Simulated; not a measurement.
Input of the run:

```
crystal:
  lattice:
    - [4.215, 0.0, 0.0]
    - [0.0, 4.215, 0.0]
    - [0.0, 0.0, 4.215]
  atoms:
    - { symbol: Nb, position: [0.0, 0.0, 0.0] }
    - { symbol: Cd, position: [0.0, 0.5, 0.5] }
    - { symbol: Cd, position: [0.5, 0.0, 0.5] }
    - { symbol: Cd, position: [0.5, 0.5, 0.0] }
kpoints:
  mp_grid: { grid: [9, 9, 9] }
  band_path:
    path:
      - [0.0, 0.0, 0.0]
      - [0.0, 0.5, 0.0]
      - [0.5, 0.5, 0.0]
      - [0.0, 0.0, 0.0]
      - [0.5, 0.5, 0.5]
      - [0.0, 0.5, 0.0]
      - [0.5, 0.5, 0.5]
      - [0.5, 0.5, 0.0]
    npoints: 14
scf:
  occupations: { method: fermi_dirac, width: 0.08 }
hamiltonian:
  xc: pbe
  pseudopotentials: { kind: paw }
output:
  forces: true
  stress: true
  eigenvalues: true
  efg: { contact_densities: true }
  populations: true
  bader: true
  dos: { projected: true, de: 0.2, e_range: [-14, 8] }
  write_density: true
  write_potential: true
  elf: true
  volumetric_format: npy
```

Command:
```bash
dft run input.yaml --threads 1 --pin off --max-ram 4096MiB --backend cpu --events-out ev --progress --plain --runs-dir out
```

What does the calculation give for the electronic structure? The path is Γ–X–M–Γ–R–X–R–M.

A metal: 4 bands cross the Fermi level along this path. Bands cross the Fermi level on every line of the path. At M the nearest levels lie 0.33 eV below and 1.15 eV above the Fermi level. The density of states at the Fermi level is about 1.7 per eV and cell (mean within 0.25 eV), or 0.41 per atom.

The cell is at 7 GPa in this functional.

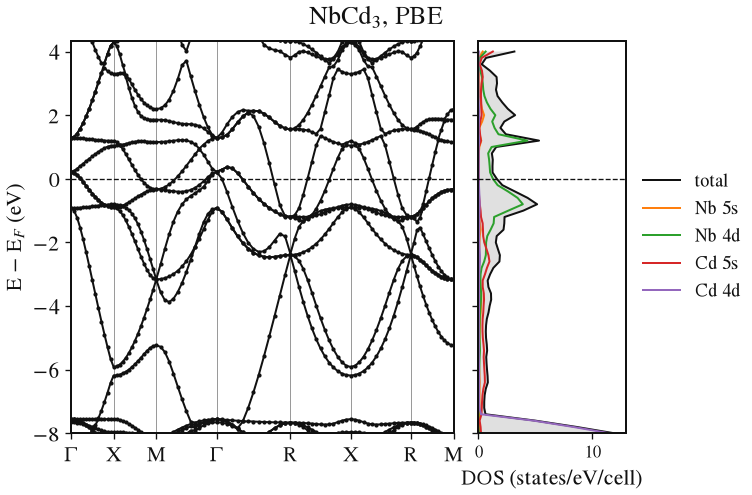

Band structure and density of states. Energies are counted from the Fermi level. The path runs straight from each named point to the next. The partial curves are projected on Löwdin-orthogonalised atomic shells.

Time and hardware: the run behind this (4 atoms in its input) took 22 s on one thread of Intel Xeon at 2.6 GHz (Ice Lake), with a peak memory of 0.54 GiB. The host was shared, so the time is rough. The program was a development build.
